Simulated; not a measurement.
# Vibrational spectrum of crystalline LuBi

LuBi in the cubic space group Fm3̄m; a = 6.060 Å. The plot shows phonons computed with LDA by linear response on a 4 × 4 × 4 mesh of wavevectors, at the computed lattice constants. The density of states is smoothed a little.

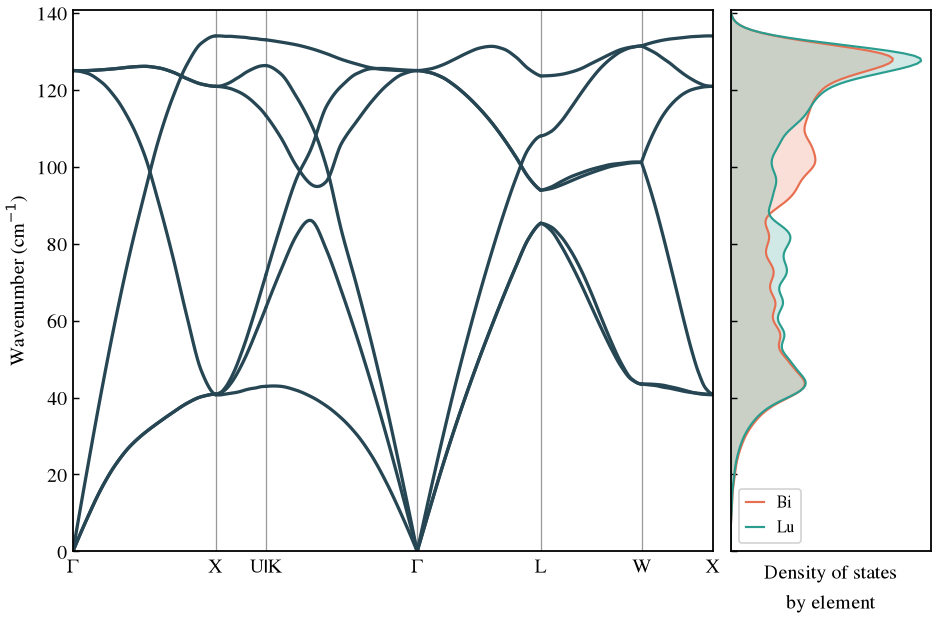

Six branches are drawn, three for each of the two atoms of the primitive cell. Half of the modes lie below 98.0 cm⁻¹, and the density of states is highest near 127 cm⁻¹. The slopes of the acoustic branches next to Γ give speeds of sound towards X of 1.6 km/s for the two transverse waves and 3.9 km/s for the longitudinal one. At 300 K the thermal energy kT corresponds to 209 cm⁻¹; the harmonic heat capacity then reaches 98 % of the classical 3R per mole of atoms.

Whether LuBi takes this structure at room conditions isn't tested here.

Cost of the run (DFPT phonons, LDA, LuBi, 2 atoms, k-mesh 16×16×16, cutoff 420 eV, q-mesh 4×4×4): 14 min of wall time on 8 threads of Arm Neoverse V2, shared host.
